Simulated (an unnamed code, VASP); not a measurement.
# MnS (Browneite) in two plane-wave programs

Aim: how closely do two programs agree when they are given the same cell, functional and k mesh? The cell is taken from a series of runs on this material, whose earlier steps may have relaxed or scaled it; both programs get it as it stands.

Calculated with the unnamed code; plane waves, with VASP 6.6.1 beside it; single point at PBE, DFT+U.

## Step 1: The starting structure

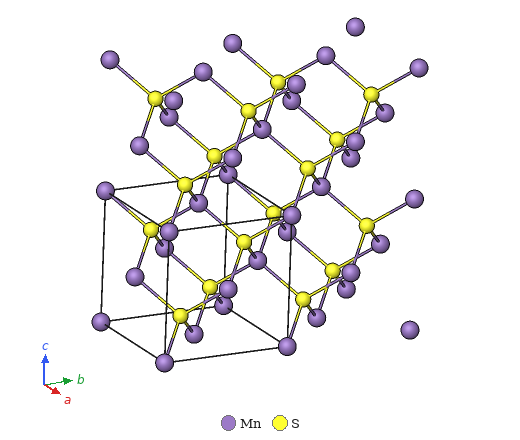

The starting structure, seen slightly off an axis (manganese light purple, sulfur yellow). 1×2×2 cells are drawn. This picture shows the conventional cell, with its axes. Bonds to atoms that aren't drawn are left out. Some periodic images of atoms are drawn too.

## Step 2: unnamed code: single point, PBE, DFT+U

The unnamed code runs on its default PAW (the set named soft_2) files.

With cell and atoms fixed, the geometry can't cause a difference; cores, projectors, grids and the points listed under the comparison can.

File input.yaml:

```yaml
crystal:
  lattice:
    - [0.0, 2.8, 2.8]
    - [2.8, 0.0, 2.8]
    - [2.8, 2.8, 0.0]
  atoms:
    - { symbol: Mn, position: [0.0, 0.0, 0.0], spin: 4.5 }
    - { symbol: S, position: [0.25, 0.25, 0.25] }
magnetization:
  spin_polarized: true
kpoints:
  mp_grid: { grid: [9, 9, 9] }
hamiltonian:
  xc: pbe
  hubbard: { sites: [{ species: Mn, l: d, u_eff: 8.0 }] }
scf:
  occupations: { method: fermi_dirac, width: 0.06 }
output:
  eigenvalues: true
```

Run with:

```bash
$ dft run input.yaml --threads 2 --pin off --max-ram 5120MiB --backend cpu --events-out ev --progress --plain --runs-dir out
```

Numbers of over 12 decimals in the logs are rounded to 6 here.

What it wrote:

```text
Mn: projections on atomic orbitals take those of the free atom [Ne] 3s2 3p6 3d5 4s2, of charge +0.00 (hamiltonian.pseudopotentials.projection_atoms); the dataset's partial waves leave at most 9.0e-7 of an orbital's norm unspanned inside its sphere
S: projections on atomic orbitals take those of the free atom [Ne] 3s2 3p4, of charge +0.00 (hamiltonian.pseudopotentials.projection_atoms); the dataset's partial waves leave at most 1.6e-7 of an orbital's norm unspanned inside its sphere
Engine: dft, aarch64-unknown-linux-gnu
Pseudopotentials: kind: paw
Pseudopotential: Mn, paw, valence charge 15, recommended cutoff 420 eV (normal), Mn.paw
Pseudopotential: S, paw, valence charge 6, recommended cutoff 420 eV (normal), S.paw
Functional definition: PBE
  parameter kappa = 0.804
  parameter beta = 0.066725
  exchange = pbe_x(kappa = kappa, mu = beta*pi^2/3)
  correlation = pbe_c(beta = beta)
Crystal: 2 atoms, lattice volume = 43.904 Å³
Basis set: ecut = 420 eV, 869 PW (Γ)
Bands: 17, of which v1, the nominal top of the filled ones, is band 11 counted from 1 (10 counted from 0)
Symmetry: 24 space group operations
Space group: F-43m (ITA 216), of the structure as read, at distance tolerance 3.5e-5 Å
Magnetic group: BNS 216.74 (UNI 1576), of the structure as read, at distance tolerance 3.5e-5 Å
k-points: 35 of 729 (time reversal used)
Non-local potential: Mn, projectors of the file, l = 0: 3, l = 1: 2, l = 2: 3, l = 3: 1
Non-local potential: S, projectors of the file, l = 0: 2, l = 1: 2, l = 2: 2
PAW form: soft (Blöchl's): semilocal exchange-correlation on the pseudo side does not see the compensation charge
PAW one-centre angular grid: Mn, 590 points (default); XC on 64 Gauss nodes
PAW one-centre angular grid: S, 110 points (default); XC on 64 Gauss nodes
Initial density: superposition of atomic densities (chi_scale 0.1, normalization cell, long waves kept (reshape's long-wave potential 0.00 eV rms))
Starting moments: Σ|m| = 4.5 μB on 1 of 2 sites
Initial wavefunctions: pseudopotential atomic-orbital guess
Functional: x = pbe(κ = 0.804, μ = 0.219515), c = pbe(β = 0.066725)
SCF iter   1: F=—  HF=-4800.587189 eV  |F-HF|=—  |Δ(HF+E_count)|=         —  Δρ=5.50e-2 (↑5.50e-2 ↓2.30e-2)  dr2=1.42e0  dr2_m=3.30e-1  M=5.000 μB ∫|m|=5.000 μB  β_m=1.00  ethr=3.10e-3  ⟨swp⟩=4.7  Hψ=5696  notcnv=0
preconditioner: auto → none  [insulator: Δε(μ)=2.054 eV  Ē_g=11.791 eV  σ=0.060 eV  W_gap=1.00  n_scr=14 (ndim 8)  ℏωp=20.2 eV  f_vac=0.000  D(μ)=0.00/eV (n_scr^D=0)  ε∞_Penn≈3.9]
SCF iter   2: F=—  HF=-4800.404603 eV  |F-HF|=—  |Δ(HF+E_count)|=   1.83e-1  Δρ=1.18e-2 (↑9.96e-3 ↓1.18e-2)  dr2=2.02e-1  dr2_m=4.31e-3  M=5.000 μB ∫|m|=5.000 μB  β_m=1.00  ethr=3.10e-3  ⟨swp⟩=2.6  Hψ=2773  notcnv=0  defer=88
SCF iter   3: F=—  HF=-4800.562451 eV  |F-HF|=—  |Δ(HF+E_count)|=   1.58e-1  Δρ=5.48e-3 (↑5.48e-3 ↓4.79e-3)  dr2=3.00e-2  dr2_m=1.39e-3  M=5.000 μB ∫|m|=5.004 μB  β_m=1.00  ethr=9.62e-4  ⟨swp⟩=2.8  Hψ=2099  notcnv=0  defer=88
SCF iter   4: F=—  HF=-4800.640432 eV  |F-HF|=—  |Δ(HF+E_count)|=   7.80e-2  Δρ=2.21e-3 (↑2.21e-3 ↓1.80e-3)  dr2=3.79e-3  dr2_m=7.61e-5  M=5.000 μB ∫|m|=5.017 μB  β_m=1.00  ethr=1.43e-4  ⟨swp⟩=2.2  Hψ=1749  notcnv=0  defer=88
SCF iter   5: F=—  HF=-4800.672515 eV  |F-HF|=—  |Δ(HF+E_count)|=   3.21e-2  Δρ=4.16e-4 (↑4.16e-4 ↓3.11e-4)  dr2=9.10e-5  dr2_m=1.96e-5  M=5.000 μB ∫|m|=5.022 μB  β_m=1.00  ethr=1.80e-5  ⟨swp⟩=2.5  Hψ=1957  notcnv=0  defer=88
SCF iter   6: F=—  HF=-4800.687346 eV  |F-HF|=—  |Δ(HF+E_count)|=   1.48e-2  Δρ=1.86e-4 (↑1.86e-4 ↓1.84e-4)  dr2=3.62e-5  dr2_m=1.35e-6  M=5.000 μB ∫|m|=5.024 μB  β_m=0.30  ethr=4.33e-7  ⟨swp⟩=2.5  Hψ=1872  notcnv=0  defer=88
Mixer restart at iter 6: flushing history
spin-set hold released at iteration 6 (site moments contracting): the magnetisation degrees of freedom join the quasi-Newton model from the next iteration; the mixer history was flushed
SCF iter   7: F=—  HF=-4800.695004 eV  |F-HF|=—  |Δ(HF+E_count)|=   7.66e-3  Δρ=1.44e-4 (↑1.44e-4 ↓1.37e-4)  dr2=1.66e-5  dr2_m=1.78e-6  M=5.000 μB ∫|m|=5.024 μB  β_m=0.65  ethr=1.72e-7  ⟨swp⟩=2.3  Hψ=1734  notcnv=0  defer=88
SCF iter   8: F=—  HF=-4800.702468 eV  |F-HF|=—  |Δ(HF+E_count)|=   7.46e-3  Δρ=4.29e-5 (↑4.29e-5 ↓3.61e-5)  dr2=3.39e-7  dr2_m=5.43e-7  M=5.000 μB ∫|m|=5.024 μB  β_m=0.79  ethr=7.90e-8  ⟨swp⟩=2.0  Hψ=1918  notcnv=0  defer=88
SCF iter   9: F=—  HF=-4800.702468 eV  |F-HF|=—  |Δ(HF+E_count)|=   6.30e-7  Δρ=2.30e-5 (↑2.30e-5 ↓1.12e-5)  dr2=2.99e-7  dr2_m=6.36e-8  M=5.000 μB ∫|m|=5.024 μB  β_m=0.78  ethr=4.76e-10  ⟨swp⟩=6.7  Hψ=5413  notcnv=0
SCF iter  10: F=—  HF=-4800.702468 eV  |F-HF|=—  |Δ(HF+E_count)|=   1.57e-8  Δρ=1.43e-5 (↑1.43e-5 ↓8.58e-6)  dr2=2.01e-7  dr2_m=1.00e-8  M=5.000 μB ∫|m|=5.024 μB  β_m=0.65  ethr=1.42e-9  ⟨swp⟩=2.0  Hψ=1873  notcnv=0
SCF iter  11: F=-4800.702468 eV  HF=-4800.702468 eV  |F-HF|=2.74e-10  |Δ(HF+E_count)|=   6.74e-8  Δρ=1.38e-6 (↑1.38e-6 ↓6.55e-7)  dr2=5.88e-10  dr2_m=2.21e-10  M=5.000 μB ∫|m|=5.024 μB  ethr=4.76e-10  ⟨swp⟩=1.5  Hψ=3553  notcnv=0
SCF 1 converged in 11 iterations: F = -4800.702468 eV  dr2 = 5.88e-10
  greatest PAW one-centre occupation: 1.003 electrons in one spin orbital (limit 2), on the Mn atom at site 0 (counted from 0), in its partial waves of l = 1
SCF converged after 11 iterations
Magnetization: 5.0000 μB (13.0000 up, 8.0000 down)
Absolute magnetization: 5.0244 μB (∫|ρ↑−ρ↓|, with the PAW one-centre terms)
Spin contamination: 0.0152 ħ² per cell (⟨S²⟩ above its minimum at these occupations)
Per-site moments (μB) at R_I (Å): [(4.440389, 1.000259), (-0.00596195, 1.000259)]
Free energy (F): -4800.702468 eV
Harris-Foulkes:  -4800.702468 eV  (|F-HF|=2.74e-10)
Internal energy: -4800.702468 eV  (E = F + TS)
E sigma→0 (E₀):  -4800.702468 eV
Entropy (-TS):   -0.000000 eV (-0.000 meV/atom)
Fermi energy:    7.773880 eV
--- Per-component energies (eV) ---
  E_band       = -380.759605
  E_kinetic    = 404.228428
  E_local      = -2790.024277  (includes V_loc(G=0)·N_el)
  E_nonlocal   = 280.667297
  E_hartree    = 1141.978118
  E_xc         = -208.253563
  E_vxc        = -229.436006  (∫ρ·V_xc dr)
  E_hubbard    = 0.749291  (on-site DFT+U / exact-exchange correction)
  E_vhub       = -19.121120  (the Hubbard potential's part of the band-sum identity)
  E_paw        = -1905.950589  (= ΣΔE_a)
  E_vpaw       = -311.029079  (= ΣTr[D̂ρ^β])
  E_aug_tail   = -0.000008  (compensation charges beyond the density's cutoff)
  E_ewald      = -1724.097164
  E_smearing   = -0.000000  (= −TS)
  E_closure    = 0.000000  (closes the sum)
  Σ components = -4800.702468   (vs F -4800.702468, Δ=0.00e0)
--- Band table (eV; the first three rows and the last of 70) ---
  k-point 0 ↑: bands = [... 7 lower, -0.8574, -0.2090, -0.2090, 6.9425, 6.9425, 6.9425, 8.4997, 13.2814, ... 2 higher]
  k-point 1 ↑: bands = [... 7 lower, -0.8208, -0.2129, -0.2129, 6.0992, 6.8197, 6.8197, 9.1703, 13.1634, ... 2 higher]
  k-point 2 ↑: bands = [... 7 lower, -0.6681, -0.2084, -0.2084, 4.6906, 6.5262, 6.5262, 9.9893, 13.1879, ... 2 higher]
  k-point 34 ↓: bands = [... 7 lower, 4.2581, 10.2253, 11.2591, 11.9337, 12.1607, 12.6056, 13.9733, 14.6906, ... 2 higher]
Occupation matrices written to <dir>
```

It took 4.4 s on 2 threads of Arm Neoverse V1, shared host; peak memory 0.33 GiB.

Reading the cycles: dr2 is the Hartree energy of the density residual (eV), the measure of convergence; HF is the Harris–Foulkes estimate of the energy, which meets the free energy F at convergence.

## Step 3: VASP: single point, PBE, DFT+U

The same cell, functional, mesh and smearing now go to VASP, with its own data sets and cutoff.

Lines of VASP's logs that name or quote its potential files are left out.

File INCAR:

```
SYSTEM = MnS
PREC = Accurate
ENCUT = 400
EDIFF = 1E-06
NELM = 100
ISMEAR = -1
SIGMA = 0.06
LREAL = .FALSE.
ALGO = Normal
GGA = PE
NBANDS = 16
ISPIN = 2
MAGMOM = 4.44 -0.01
LDAU = .TRUE.
LDAUTYPE = 2
LDAUL = 2 -1
LDAUU = 8 0
LDAUJ = 0 0
LDAUPRINT = 1
LASPH = .TRUE.
LMAXMIX = 4
LORBIT = 11
LWAVE = .FALSE.
LCHARG = .FALSE.
KPAR = 2
ISIF = 2
```

File POSCAR:

```
MnS
1.0
    0.0000000000      2.8000000000      2.8000000000
    2.8000000000      0.0000000000      2.8000000000
    2.8000000000      2.8000000000      0.0000000000
Mn S
1 1
Direct
    0.0000000000      0.0000000000      0.0000000000
    0.2500000000      0.2500000000      0.2500000000
```

File KPOINTS:

```
Automatic mesh
0
Gamma
9 9 9
0 0 0
```

The projector-augmented-wave data sets are Mn_pv and S (PBE family, release 64).

Run with:

```bash
$ mpirun -np 2 vasp_std
```

What it wrote:

```text
[banner, memory and clock lines left out]
running    2 mpi-ranks, on    1 nodes
 distrk:  each k-point on    1 cores,    2 groups
 distr:  one band on    1 cores,    1 groups

 POSCAR found type information on POSCAR MnS
 POSCAR found :  2 types and       2 ions
 LDA part: xc-table for (Slater+PW92), standard interpolation
 POSCAR, INCAR and KPOINTS ok, starting setup
 FFT: planning ... GRIDC
 FFT: planning ... GRID_SOFT
 FFT: planning ... GRID
 WAVECAR not read
 entering main loop
       N       E                     dE             d eps       ncg     rms          rms(c)
DAV:   1     0.120960975199E+03    0.12096E+03   -0.94773E+03  2424   0.965E+02
DAV:   2    -0.472038827588E+01   -0.12568E+03   -0.12038E+03  2648   0.278E+02
DAV:   3    -0.997684182907E+01   -0.52565E+01   -0.52388E+01  2696   0.645E+01
DAV:   4    -0.100421140503E+02   -0.65272E-01   -0.65267E-01  2680   0.727E+00
DAV:   5    -0.100435412274E+02   -0.14272E-02   -0.14272E-02  2696   0.110E+00    0.109E+01
DAV:   6    -0.112625493207E+02   -0.12190E+01   -0.93903E+00  2264   0.369E+01    0.115E+01
DAV:   7    -0.118277132900E+02   -0.56516E+00   -0.13588E+00  2312   0.108E+01    0.707E+00
DAV:   8    -0.120298328364E+02   -0.20212E+00   -0.18481E-01  2320   0.542E+00    0.418E+00
DAV:   9    -0.120578724295E+02   -0.28040E-01   -0.30406E-02  2448   0.200E+00    0.610E-01
DAV:  10    -0.120584645516E+02   -0.59212E-03   -0.69628E-03  2424   0.974E-01    0.296E-01
DAV:  11    -0.120623892645E+02   -0.39247E-02   -0.13533E-03  2320   0.513E-01    0.163E-01
DAV:  12    -0.120625442043E+02   -0.15494E-03   -0.37659E-04  2384   0.184E-01    0.109E-01
DAV:  13    -0.120625710321E+02   -0.26828E-04   -0.38715E-05  2496   0.645E-02    0.380E-02
DAV:  14    -0.120625720351E+02   -0.10030E-05   -0.93264E-06  2584   0.280E-02    0.818E-03
DAV:  15    -0.120625730148E+02   -0.97969E-06   -0.20463E-06  2296   0.965E-03
   1 F= -.12062573E+02 E0= -.12062573E+02  d E =-.290998E-08  mag=     5.0000
```

From OUTCAR (step 3):

```text
ion  position               nearest neighbor table
   1  0.000  0.000  0.000-   2 2.42   2 2.42   2 2.42   2 2.42
   2  0.250  0.250  0.250-   1 2.42   1 2.42   1 2.42   1 2.42

  LATTYP: Found a face centered cubic cell.
 ALAT       =     5.6000000000

 Subroutine GETGRP returns: Found 24 space group operations
 (whereof 24 operations were pure point group operations)

The static configuration has the point symmetry T_d .

 Found     35 irreducible k-points:

   k-points           NKPTS =     35   k-points in BZ     NKDIM =     35   number of bands    NBANDS=     16

   dimension x,y,z NGX =    28 NGY =   28 NGZ =   28
   dimension x,y,z NGXF=    56 NGYF=   56 NGZF=   56

   ENCUT  =  400.0 eV  29.40 Ry    5.42 a.u.   6.46  6.46  6.46*2*pi/ulx,y,z

   NELECT =      19.0000    total number of electrons

 k-points in reciprocal lattice and weights: Automatic mesh
   0.00000000  0.00000000  0.00000000       0.001
   0.11111111  0.00000000  0.00000000       0.011
   0.22222222  0.00000000  0.00000000       0.011
   0.33333333  0.00000000  0.00000000       0.011
   0.44444444  0.00000000  0.00000000       0.011
   0.11111111  0.11111111  0.00000000       0.008
   0.22222222  0.11111111  0.00000000       0.033
   0.33333333  0.11111111  0.00000000       0.033
   0.44444444  0.11111111  0.00000000       0.033
[...]
-0.33333333  0.44444444  0.11111111       0.033
  -0.33333333  0.44444444  0.22222222       0.033

atom =   1  type =  1  l = 2

 onsite density matrix

spin component  1

  0.9549  0.0000  0.0000  0.0000  0.0000
  0.0000  0.9549  0.0000  0.0000  0.0000
  0.0000  0.0000  0.9458 -0.0000  0.0000
  0.0000  0.0000 -0.0000  0.9549  0.0000
  0.0000  0.0000  0.0000  0.0000  0.9458

spin component  2

  0.0396 -0.0000  0.0000  0.0000  0.0000
 -0.0000  0.0396 -0.0000 -0.0000 -0.0000
  0.0000 -0.0000  0.0113  0.0000  0.0000
  0.0000 -0.0000  0.0000  0.0396  0.0000
  0.0000 -0.0000  0.0000  0.0000  0.0113

 occupancies and eigenvectors

  o =  0.0113  v =  0.0000  0.0000  0.0000  0.0000  0.0000 -0.0000  0.0000 -0.0726 -0.0000  0.9974      0.0000  0.0000  0.0000  0.0000  0.0000  0.0000  0.0000  0.0000  0.0000  0.0000
  o =  0.0113  v =  0.0000  0.0000  0.0000  0.0000  0.0000  0.0000 -0.0000 -0.9974  0.0000 -0.0726      0.0000  0.0000  0.0000  0.0000  0.0000  0.0000  0.0000  0.0000  0.0000  0.0000
  o =  0.0396  v =  0.0000  0.0000  0.0000  0.0000  0.0000  0.0002  0.9787 -0.0000 -0.2054  0.0000      0.0000  0.0000  0.0000  0.0000  0.0000  0.0000  0.0000  0.0000  0.0000  0.0000
  o =  0.0396  v =  0.0000  0.0000  0.0000  0.0000  0.0000  0.0002 -0.2054 -0.0000 -0.9787 -0.0000      0.0000  0.0000  0.0000  0.0000  0.0000  0.0000  0.0000  0.0000  0.0000  0.0000
  o =  0.0396  v =  0.0000  0.0000  0.0000  0.0000  0.0000 -1.0000  0.0001 -0.0000 -0.0002 -0.0000      0.0000  0.0000  0.0000  0.0000  0.0000  0.0000  0.0000  0.0000  0.0000  0.0000
  o =  0.9458  v =  0.0000 -0.0000  0.5462 -0.0000 -0.8377  0.0000  0.0000  0.0000  0.0000  0.0000      0.0000  0.0000  0.0000  0.0000  0.0000  0.0000  0.0000  0.0000  0.0000  0.0000
  o =  0.9458  v =  0.0000  0.0000  0.8377  0.0000  0.5462  0.0000  0.0000  0.0000  0.0000  0.0000      0.0000  0.0000  0.0000  0.0000  0.0000  0.0000  0.0000  0.0000  0.0000  0.0000
  o =  0.9549  v =  1.0000  0.0000  0.0000  0.0000  0.0000  0.0000  0.0000  0.0000  0.0000  0.0000      0.0000  0.0000  0.0000  0.0000  0.0000  0.0000  0.0000  0.0000  0.0000  0.0000
  o =  0.9549  v =  0.0000  0.9996 -0.0000  0.0284 -0.0000  0.0000  0.0000  0.0000  0.0000  0.0000      0.0000  0.0000  0.0000  0.0000  0.0000  0.0000  0.0000  0.0000  0.0000  0.0000
  o =  0.9549  v =  0.0000 -0.0284  0.0000  0.9996 -0.0000  0.0000  0.0000  0.0000  0.0000  0.0000      0.0000  0.0000  0.0000  0.0000  0.0000  0.0000  0.0000  0.0000  0.0000  0.0000

 average (electrostatic) potential at core
       1 -70.6071       2 -86.7450

 E-fermi :   4.8059

 spin component 1
 k-point     1 :       0.0000    0.0000    0.0000
  band No.  band energies     occupation
    ...
      8      -2.0382      1.00000
      9      -2.0382      1.00000
     10       3.8684      1.00000
     11       3.8684      1.00000
     12       3.8684      1.00000
     13       5.6336      0.00000
     14      10.4725      0.00000
     15      10.4725      0.00000
     16      10.4725      0.00000

 k-point     2 :       0.1111    0.0000    0.0000
  band No.  band energies     occupation
    ...
      8      -2.0410      1.00000
      9      -2.0410      1.00000
     10       3.0816      1.00000
     11       3.7594      1.00000
     12       3.7594      1.00000
     13       6.2856      0.00000
     14      10.3245      0.00000
     15      10.6512      0.00000
     16      10.6512      0.00000

 k-point     3 :       0.2222    0.0000    0.0000
  band No.  band energies     occupation
    ...
      8      -2.0403      1.00000
      9      -2.0403      1.00000
     10       1.7436      1.00000
     11       3.4990      1.00000
     12       3.4990      1.00000
     13       7.1176      0.00000
     14      10.2916      0.00000
     15      10.9169      0.00000
     16      10.9169      0.00000

 k-point     4 :       0.3333    0.0000    0.0000
  band No.  band energies     occupation
    ...
      8      -2.0208      1.00000
      9      -2.0208      1.00000
     10       0.3929      1.00000
     11       3.2213      1.00000
     12       3.2213      1.00000
     13       7.4701      0.00000
     14      10.7838      0.00000
     15      10.8492      0.00000
     16      10.8492      0.00000

 k-point     5 :       0.4444    0.0000    0.0000
  band No.  band energies     occupation
    ...
      8      -1.9941      1.00000
      9      -1.9490      1.00000
     10      -0.7269      1.00000
     11       3.0467      1.00000
     12       3.0467      1.00000
     13       7.5089      0.00000
     14      10.6791      0.00000
     15      10.6791      0.00000
     16      11.3021      0.00000

 k-point     6 :       0.1111    0.1111    0.0000
  band No.  band energies     occupation
    ...
      8      -2.0624      1.00000
      9      -2.0228      1.00000
     10       3.1332      1.00000
     11       3.5690      1.00000
     12       3.5690      1.00000
     13       6.5120      0.00000
     14       9.9918      0.00000
     15      10.8730      0.00000
     16      10.8730      0.00000

  Total        2.0210399      2.0210399      2.0210399     -0.0000000     -0.0000000     -0.0000000
  in kB       73.7532876     73.7532876     73.7532876     -0.0000000     -0.0000000     -0.0000000
  external PRESSURE =      73.7532876 kB  Pullay stress =       0.0000000 kB

  energy-cutoff  :      400.00
  volume of cell :       43.90
      direct lattice vectors                 reciprocal lattice vectors
     0.000000000  2.800000000  2.800000000    -0.178571429  0.178571429  0.178571429
     2.800000000  0.000000000  2.800000000     0.178571429 -0.178571429  0.178571429
     2.800000000  2.800000000  0.000000000     0.178571429  0.178571429 -0.178571429

 POSITION                                       TOTAL-FORCE (eV/Angst)
 -----------------------------------------------------------------------------------
      0.00000      0.00000      0.00000         0.000000      0.000000      0.000000
      1.40000      1.40000      1.40000        -0.000000     -0.000000     -0.000000
 -----------------------------------------------------------------------------------
    total drift:                               -0.000001     -0.000001     -0.000001

  FREE ENERGIE OF THE ION-ELECTRON SYSTEM (eV)
  ---------------------------------------------------
  free  energy   TOTEN  =       -12.0625730148 eV

  energy  without entropy=      -12.0625730119  energy(sigma->0) =      -12.06257301

 total charge
# of ion       s       p       d       tot
------------------------------------------
    1        0.267   6.222   4.880  11.370
    2        1.312   2.511   0.000   3.824
--------------------------------------------------
tot          1.580   8.734   4.880  15.193

 magnetization (x)
# of ion       s       p       d       tot
------------------------------------------
    1        0.047   0.055   4.604   4.706
    2        0.002  -0.018   0.000  -0.016
--------------------------------------------------
tot          0.049   0.037   4.604   4.690

[... 6 further parts left out ...]
```

The run ends at a pressure of 7.38 GPa.

## Step 4: Differences

Known differences besides the PAW data sets themselves: VASP starts from the moments at which the unnamed code ended; U acts on the PAW sphere in VASP and on atomic orbitals in the unnamed code, so only states and trends compare; the data sets hold 21 valence electrons in the unnamed code (default PAW (the set named soft_2) files) and 19 in VASP; the cutoff is 420 eV in the unnamed code and 400 eV in VASP; site moments are counted in spheres of each program's own size. Total energies have different zeros and are not compared.

Compared:

| quantity | unnamed code | VASP | difference |
| --- | --- | --- | --- |
| total moment (μB) | 5.00 | 5.00 | 0.00 |
| moment on Mn1 (μB) | 4.44 | 4.71 | -0.27 |

## Step 5: What came out

- difference in moment on Mn1 (single point, PBE, DFT+U): -0.27 μB

The difference in moment on Mn1 is -0.27 μB (single point, PBE, DFT+U). How closely two codes agree says nothing of how well the functional describes the real material.

[Lines on the potential files, build, host, timing and source positions are cut from VASP's logs without a mark.]

[Logs are printed without paths, hosts, clocks, repeated set-up lines and the standing remarks that a program may print on its own settings, such as how far it seeks lower states.]

[Hosts, paths, dates, database ids (printed as entryN), source tags and the programs' standing remarks are cut or masked in the printed files.]
